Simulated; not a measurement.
**LaGe2Ir2: single-point calculation**

The run: single-point calculation of LaGe2Ir2 (P4/nmm, 10 atoms in the cell). Method and program: DFT PBE, scalar-relativistic, plane waves, PAW, no spin polarisation.

The structure derives from a Materials Project entry. Figures and captions count atoms from 1; the log counts them from 0 in places.

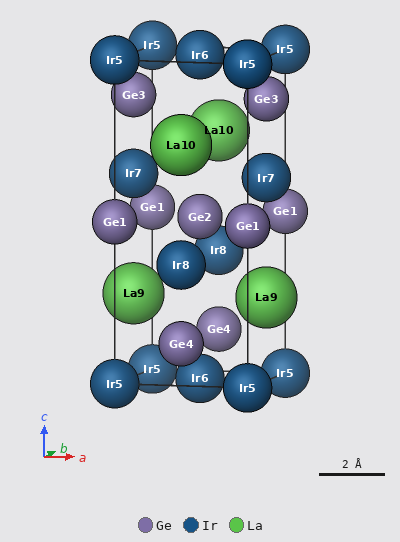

Fig. 1: The input geometry (spheres-only view of the cell of the calculation, seen slightly off an axis; atoms are numbered from 1 in the order of the input).

Input file
```yaml
crystal:
  lattice:
    - [4.31188394, 0.0, 0.0]
    - [0.0, 4.31188394, 0.0]
    - [0.0, 0.0, 10.16940738]
  atoms:
    - { symbol: Ge, position: [0.0, 0.0, 0.5] }
    - { symbol: Ge, position: [0.5, 0.5, 0.5] }
    - { symbol: Ge, position: [0.0, 0.5, 0.87032221] }
    - { symbol: Ge, position: [0.5, 0.0, 0.12967779] }
    - { symbol: Ir, position: [0.0, 0.0, 0.0] }
    - { symbol: Ir, position: [0.5, 0.5, 0.0] }
    - { symbol: Ir, position: [0.0, 0.5, 0.62688641] }
    - { symbol: Ir, position: [0.5, 0.0, 0.37311359] }
    - { symbol: La, position: [0.0, 0.5, 0.25650448] }
    - { symbol: La, position: [0.5, 0.0, 0.74349552] }
basis:
  ecutwfc: 420
kpoints:
  mp_grid: { grid: [4, 4, 2] }
hamiltonian:
  xc: pbe
scf:
  occupations: { method: gaussian, width: 0.1 }
output:
  forces: true
  stress: true
  eigenvalues: true
```

Machine: 8 threads of Arm Neoverse V1, 24 GiB of memory available, shared host.

Command:
```bash
dft run input.yaml --threads 8 --pin off --max-ram 14336MiB --backend cpu --events-out ev --progress --plain --runs-dir out
```

What the program printed
```
Engine: dft, aarch64-unknown-linux-gnu
Pseudopotentials: kind: paw
Pseudopotential: Ge, paw, valence charge 14, recommended cutoff 420 eV (normal), Ge.paw
Pseudopotential: Ir, paw, valence charge 17, recommended cutoff 420 eV (normal), Ir.paw
Pseudopotential: La, paw, valence charge 11, recommended cutoff 420 eV (normal), La.paw
Functional definition: PBE
  parameter kappa = 0.804
  parameter beta = 0.06672455060314922
  exchange = pbe_x(kappa = kappa, mu = beta*pi^2/3)
  correlation = pbe_c(beta = beta)
Crystal: 10 atoms, lattice volume = 189.073 Å³
Basis set: ecut = 420 eV, 3705 PW (Γ), exchange–correlation on 60×60×144 points (8 copies of the dense FFT grid, shifted against one another)
Bands: 88, of which v1, the nominal top of the filled ones, is band 73 counted from 1 (72 counted from 0)
Symmetry: 16 space group operations
Space group: P4/nmm (ITA 129), of the structure as read, at distance tolerance 5.7e-5 Å
k-points: 12 of 32
Non-local potential: Ge, projectors of the file, l = 0: 2, l = 1: 2, l = 2: 3, l = 3: 1
Non-local potential: Ir, projectors of the file, l = 0: 3, l = 1: 2, l = 2: 2, l = 3: 1
Non-local potential: La, projectors of the file, l = 0: 3, l = 1: 2, l = 2: 2, l = 3: 3
PAW form: soft (Blöchl's): semilocal exchange-correlation on the pseudo side does not see the compensation charge
PAW one-centre angular grid: Ge, 590 points (default); XC on 64 Gauss nodes
PAW one-centre angular grid: Ir, 590 points (default); XC on 64 Gauss nodes
PAW one-centre angular grid: La, 590 points (default); XC on 64 Gauss nodes
Initial density: superposition of atomic densities (neutral atoms: chi_scale 0, normalization atom), corrected by the library's trained network
Initial wavefunctions: pseudopotential atomic-orbital guess
Functional: x = pbe(κ = 0.804, μ = 0.2195149727645171), c = pbe(β = 0.06672455060314922)
SCF iter   1: F=—  HF=-77429.068037 eV  |F-HF|=—  |Δ(HF+E_count)|=         —  Δρ=4.51e-3  dr2=4.03e-2  ethr=1.77e-3  ⟨swp⟩=5.1  Hψ=3420  notcnv=0
preconditioner: auto → Kerker (q_TF=auto, 2.613 Å⁻¹)  [metal: Δε(μ)=0.038 eV  Ē_g=14.530 eV  σ=0.100 eV  W_gap=0.21  n_scr=56 (ndim 8)  ℏωp=28.3 eV  f_vac=0.000  D(μ)=7.80/eV (n_scr^D=56)]
SCF iter   2: F=—  HF=-77429.068052 eV  |F-HF|=—  |Δ(HF+E_count)|=   1.55e-5  Δρ=2.68e-3  dr2=1.38e-2  ethr=2.76e-5  ⟨swp⟩=2.1  Hψ=2038  notcnv=0  defer=12
SCF iter   3: F=—  HF=-77429.068129 eV  |F-HF|=—  |Δ(HF+E_count)|=   7.70e-5  Δρ=4.77e-4  dr2=6.32e-4  ethr=9.48e-6  ⟨swp⟩=2.0  Hψ=1364  notcnv=0  defer=12
SCF iter   4: F=—  HF=-77429.068094 eV  |F-HF|=—  |Δ(HF+E_count)|=   3.49e-5  Δρ=2.03e-4  dr2=1.02e-4  ethr=4.33e-7  ⟨swp⟩=2.1  Hψ=1750  notcnv=0  defer=12
SCF iter   5: F=—  HF=-77429.068067 eV  |F-HF|=—  |Δ(HF+E_count)|=   2.77e-5  Δρ=8.51e-5  dr2=1.94e-5  ethr=6.97e-8  ⟨swp⟩=2.0  Hψ=1632  notcnv=0  defer=12
SCF iter   6: F=—  HF=-77429.068166 eV  |F-HF|=—  |Δ(HF+E_count)|=   9.92e-5  Δρ=2.82e-5  dr2=3.31e-6  ethr=1.33e-8  ⟨swp⟩=2.0  Hψ=1691  notcnv=0  defer=58
SCF iter   7: F=—  HF=-77429.068165 eV  |F-HF|=—  |Δ(HF+E_count)|=   3.05e-7  Δρ=9.84e-6  dr2=5.23e-7  ethr=2.27e-9  ⟨swp⟩=2.0  Hψ=1749  notcnv=0  defer=58
SCF iter   8: F=-77429.068165 eV  HF=-77429.068165 eV  |F-HF|=5.00e-8  |Δ(HF+E_count)|=   5.72e-8  Δρ=3.57e-6  dr2=5.40e-8  ethr=6.85e-11  ⟨swp⟩=9.3  Hψ=4677  notcnv=0
SCF 1 converged in 8 iterations: F = -77429.068165 eV  dr2 = 5.40e-8
  greatest PAW one-centre occupation: 1.000 electrons in one spin orbital (limit 2), on the Ir atom at site 7 (counted from 0), in its partial waves of l = 0
SCF converged after 8 iterations
Free energy (F): -77429.068165 eV
Harris-Foulkes:  -77429.068165 eV  (|F-HF|=5.00e-8)
Internal energy: -77429.029557 eV  (E = F + TS)
E sigma→0 (E₀):  -77429.048861 eV
Entropy (-TS):   -0.038608 eV (-3.861 meV/atom)
Fermi energy:    16.272047 eV
--- Per-component energies (eV) ---
  E_band       = -1052.922181
  E_kinetic    = 3331.977102
  E_local      = -16319.784808  (includes V_loc(G=0)·N_el)
  E_nonlocal   = 2163.658426
  E_hartree    = 6924.078265
  E_xc         = -1657.156901
  E_vxc        = -1760.000726  (∫ρ·V_xc dr)
  E_paw        = -55812.717539  (= ΣΔE_a)
  E_vpaw       = -2316.918074  (= ΣTr[D̂ρ^β])
  E_aug_tail   = 0.001502  (compensation charges beyond the density's cutoff)
  E_ewald      = -16059.085605
  E_smearing   = -0.038608  (= −TS)
  E_closure    = 0.000000  (closes the sum)
  Σ components = -77429.068165   (vs F -77429.068165, Δ=0.00e0)
--- Forces (eV/Å), atoms counted from 1 ---
  atom   1  Ge     0.00000000     0.00000000    -0.00000000
  atom   2  Ge     0.00000000     0.00000000     0.00000000
  atom   3  Ge     0.00000000     0.00000000    -0.18638794
  atom   4  Ge     0.00000000     0.00000000     0.18638794
  atom   5  Ir     0.00000000     0.00000000    -0.00000000
  atom   6  Ir     0.00000000     0.00000000     0.00000000
  atom   7  Ir    -0.00000000     0.00000000     0.22014254
  atom   8  Ir    -0.00000000     0.00000000    -0.22014254
  atom   9  La     0.00000000     0.00000000    -0.08008917
  atom  10  La     0.00000000     0.00000000     0.08008917
  max |Σ_I F_I| component: 2.78e-17 eV/Å
--- Stress (GPa, compression-positive) ---
        1.156440       0.000000       0.000000
        0.000000       1.156440       0.000000
        0.000000       0.000000       1.293536
  P = ⅓ Tr σ = 1.2021 GPa (12.021 kbar)
--- Band table (eV; the first three rows and the last of 12) ---
  k-point 0: bands = ["-75.7843", "-75.7760", "-75.3946", "-75.3945", "-32.8163", "-32.8163", "-32.7048", "-32.7048", "-32.5602", "-32.5366", "-32.3519", "-32.3480", "-32.3259", "-32.3259", "-32.3237", "-32.3237", "-16.0277", "-16.0252", "-8.2171", "-8.2042", "-8.1668", "-8.1606", "-8.1502", "-8.1492", "-8.1463", "-8.1463", "-8.1441", "-8.1298", "-8.1248", "-8.1248", "-8.1243", "-8.1243", "-8.1202", "-8.1202", "-8.1152", "-8.1149", "-8.0879", "-8.0818", "-0.0994", "0.0648", "0.2875", "0.2875", "0.2879", "0.2879", "4.7909", "5.9052", "6.7983", "8.7141", "10.4708", "10.6999", "11.3394", "11.3394", "11.7175", "11.7201", "11.7201", "11.8221", "11.8680", "13.4620", "13.5673", "13.5673", "13.6298", "13.6811", "13.7576", "13.7576", "13.8907", "14.4884", "14.7603", "15.2270", "15.5100", "15.5100", "16.2933", "16.2933", "16.4812", "17.0483", "17.1304", "18.0803", "18.0803", "18.2441", "18.2450", "18.4304", "18.4304", "18.6165", "18.6623", "18.6730", "18.6841", "18.7331", "18.7331", "18.7415"]
  k-point 1: bands = ["-75.7843", "-75.7760", "-75.3946", "-75.3945", "-32.8163", "-32.8163", "-32.7048", "-32.7048", "-32.5602", "-32.5366", "-32.3519", "-32.3480", "-32.3259", "-32.3259", "-32.3237", "-32.3237", "-16.0265", "-16.0264", "-8.2171", "-8.2042", "-8.1668", "-8.1606", "-8.1502", "-8.1492", "-8.1463", "-8.1463", "-8.1441", "-8.1298", "-8.1247", "-8.1247", "-8.1243", "-8.1243", "-8.1202", "-8.1202", "-8.1152", "-8.1150", "-8.0879", "-8.0818", "-0.0423", "0.0016", "0.2835", "0.2835", "0.2919", "0.2919", "5.0389", "5.5013", "6.9590", "8.7166", "10.2472", "11.2245", "11.2245", "11.2591", "11.3580", "11.8120", "11.8224", "11.9292", "11.9292", "13.2289", "13.2289", "13.4565", "13.8093", "13.8255", "13.8887", "13.8969", "14.1021", "14.1021", "15.2270", "15.4138", "15.4138", "15.8866", "16.0592", "16.0592", "16.3514", "16.4812", "17.2311", "17.7898", "18.1272", "18.3994", "18.3994", "18.4612", "18.5246", "18.5246", "18.6012", "18.6012", "18.6573", "18.6827", "18.7267", "18.7484"]
  k-point 2: bands = ["-75.7831", "-75.7772", "-75.3946", "-75.3945", "-32.8008", "-32.8000", "-32.7221", "-32.7212", "-32.5566", "-32.5399", "-32.3512", "-32.3485", "-32.3264", "-32.3255", "-32.3248", "-32.3239", "-16.0197", "-16.0180", "-8.1986", "-8.1953", "-8.1652", "-8.1607", "-8.1575", "-8.1489", "-8.1453", "-8.1453", "-8.1427", "-8.1277", "-8.1270", "-8.1266", "-8.1257", "-8.1243", "-8.1232", "-8.1229", "-8.1148", "-8.1142", "-8.1072", "-8.0885", "-0.0303", "0.0855", "0.1006", "0.1075", "0.2984", "0.2985", "5.3569", "6.1696", "6.9692", "8.0200", "10.9392", "10.9754", "11.5089", "11.6668", "11.7056", "11.7347", "11.7826", "12.1824", "12.3344", "12.7987", "13.0379", "13.0402", "13.5132", "13.7868", "13.8472", "13.9423", "14.0992", "14.2382", "14.5553", "14.6218", "14.7496", "14.8594", "15.9787", "16.0731", "16.2254", "17.3410", "17.3848", "17.5173", "17.9095", "18.1843", "18.4546", "18.4955", "18.5023", "18.5718", "18.6002", "18.6766", "18.7010", "18.7074", "18.7333", "18.7518"]
  k-point 11: bands = ["-75.7801", "-75.7801", "-75.3946", "-75.3946", "-32.8295", "-32.8295", "-32.6945", "-32.6945", "-32.5478", "-32.5478", "-32.3493", "-32.3493", "-32.3281", "-32.3281", "-32.3246", "-32.3246", "-15.9995", "-15.9995", "-8.1733", "-8.1733", "-8.1728", "-8.1728", "-8.1602", "-8.1602", "-8.1551", "-8.1551", "-8.1461", "-8.1461", "-8.1331", "-8.1331", "-8.1278", "-8.1278", "-8.1244", "-8.1244", "-8.1145", "-8.1145", "-8.0860", "-8.0860", "0.0381", "0.0381", "0.0428", "0.0428", "0.1254", "0.1254", "6.9575", "6.9575", "7.3157", "7.3157", "10.1950", "10.1950", "10.2185", "10.2185", "12.9446", "12.9446", "12.9874", "12.9874", "13.1366", "13.1366", "13.5120", "13.5120", "13.7463", "13.7463", "13.8667", "13.8667", "14.0974", "14.0974", "14.5943", "14.5943", "14.6252", "14.6252", "14.7422", "14.7422", "15.1403", "15.1403", "15.3554", "15.3554", "16.9166", "16.9166", "18.5800", "18.5800", "18.6135", "18.6135", "18.7296", "18.7296", "18.7546", "18.7546", "18.7623", "18.7623"]
```

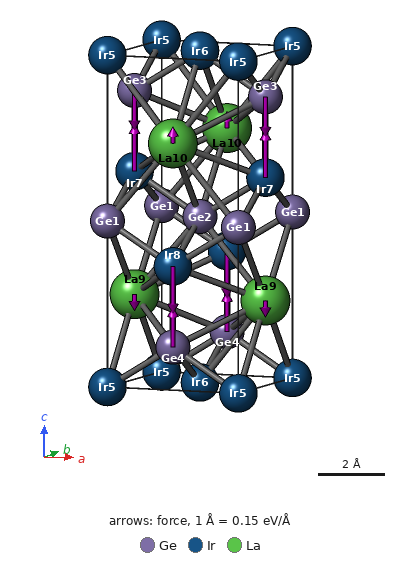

Fig. 2: Forces on the atoms as pink arrows (ball-and-stick view of the cell of the calculation, seen slightly off an axis; atoms are numbered from 1 in the order of the input). The largest act on Ir7, Ir8 (0.22 eV/Å); Ge3, Ge4 (0.19 eV/Å); La9, La10 (0.08 eV/Å). The geometry is not a stationary point of this energy.

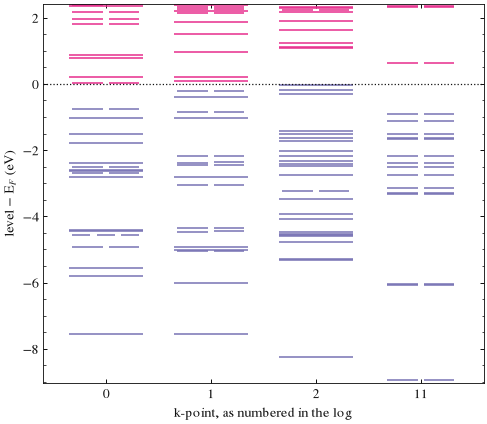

Fig. 3: Kohn–Sham levels near the Fermi level (dotted) at the few k-points that the log prints; levels within 0.02 eV of each other stand side by side. The system is metallic on the full mesh.

Key numbers

```json
{"quantity": "outcome", "value": "converged"}
{"quantity": "space group (tolerance 0.01 Å)", "value": "P4/nmm (129)"}
{"quantity": "electrons treated", "value": "146"}
{"quantity": "free energy", "value": "−77429.0682 eV"}
{"quantity": "Fermi energy", "value": "16.272 eV"}
{"quantity": "gap on the k-point mesh", "value": "none (metallic)"}
{"quantity": "pressure", "value": "1.20 GPa"}
{"quantity": "largest force (length of the vector)", "value": "0.220 eV/Å"}
{"quantity": "wall time", "value": "2.1 s (CPU time 15 s)"}
{"quantity": "peak memory", "value": "1 GiB"}
```

Remarks

Spin–orbit coupling is left out, which matters for Ir.
